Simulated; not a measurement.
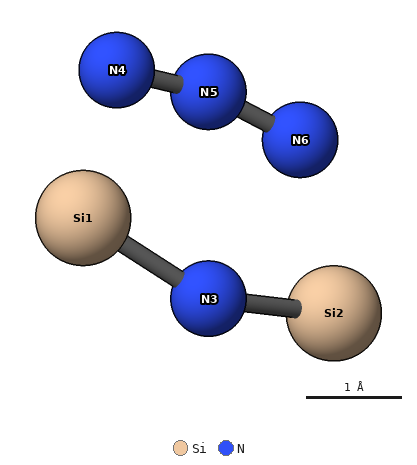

**Figure 1.** The structure (ball-and-stick view, seen at a tilt; atoms are numbered from 1 in the order of the input). Bond lengths as drawn: N–N 1.18 Å and N–Si 1.66 Å.

## Single-point calculation of Si$_{2}$N$_{4}$

Si$_{2}$N$_{4}$, multiplicity 3, computed with UKS PBE-D4/def2-TZVP.

The geometry comes from this level: r2SCAN-D4/def2-SVP.

## The input
```yaml
crystal:
  periodic: [false, false, false]
  atoms:
    - {symbol: Si, position_ang: [-1.844341, 0.270728, -0.201980]}
    - {symbol: Si, position_ang: [0.630308, -1.764400, -0.073950]}
    - {symbol: N, position_ang: [-0.866634, -1.066216, -0.196949]}
    - {symbol: N, position_ang: [-0.246096, 1.555330, 0.102892]}
    - {symbol: N, position_ang: [0.762473, 0.938083, 0.173292]}
    - {symbol: N, position_ang: [1.564291, 0.066475, 0.196704]}
basis:
  gaussian: {orbitals: def2-TZVP, initial_orbitals: start.molden}
magnetization: {spin_polarized: true, initial_magnetization: 2}
hamiltonian: {xc: pbe, dispersion: d4}
scf: {omitted_lower_state_checks: [starts]}
output: {orbitals: {seedname: orbitals}}
```

Hardware: 2 threads of Arm Neoverse V2, 23 GiB of memory available, shared host.

Run as:
```bash
dft run in.yaml --threads 2 --pin off --events-out ev --progress --plain --max-ram 4352MiB
```

## What the program printed
```
Functional definition: PBE
  name "PBE"
  cite "Perdew, Burke & Ernzerhof, Phys. Rev. Lett. 77, 3865 (1996) doi:10.1103/PhysRevLett.77.3865"
  parent pbe
  parameter kappa = 0.804
  parameter beta = 0.06672455060314922
  exchange = pbe_x(kappa = kappa, mu = beta*pi^2/3)
  correlation = pbe_c(beta = beta)
these checks for a lower state are left out or cut short: starts
1124 factors; their error is unknown
mean field evaluation 1: about -21699.5649 eV, gradient 8.6e0 eV
mean field evaluation 2: about -21699.7319 eV, gradient 3.1e-1 eV
mean field evaluation 4: about -21699.7438 eV, gradient 2.7e-1 eV
mean field evaluation 8: about -21699.7449 eV, gradient 1.5e-4 eV
mean field -21699.74489772 eV, -797.4509163759 hartree, gradient 2.1e-5 eV, S^2 2.016666; 0 other end points of the search recorded, 0 dependent functions left out
reference -21699.74493424 eV, -797.4509177180 hartree; 29, 27 occupied and 169, 171 virtual orbitals, 1124 factors
Total energy: -21700.01730586 eV, -797.4609271904 hartree
Checks for a lower state left out: starts
```

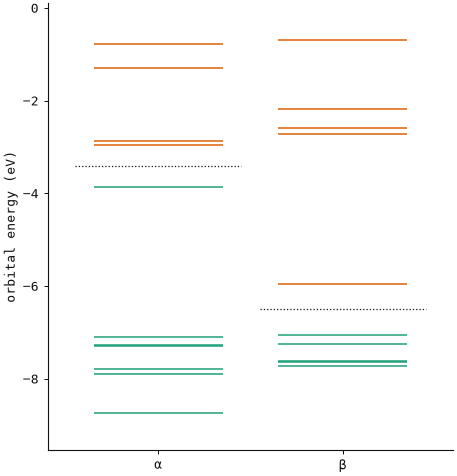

**Figure 2.** Orbital energies near the frontier for α and β spins; the dotted line parts filled from empty levels, and levels within 0.02 eV of each other stand side by side. α: highest filled −3.86 eV, lowest empty −2.95 eV, 0.91 eV apart; β: highest filled −7.06 eV, lowest empty −5.95 eV, 1.11 eV apart.

## Key numbers

- outcome: converged
- total energy: −21700.0173 eV
- mean-field energy: −21699.7449 eV
- dispersion energy: −0.2724 eV
- ⟨S²⟩: 2.017
- SCF solution under orbital rotations: stable
- HOMO (either spin): −3.86 eV
- LUMO (either spin): −5.95 eV
- wall time: 6 s (CPU time 11 s)
- peak memory: 0.28 GiB
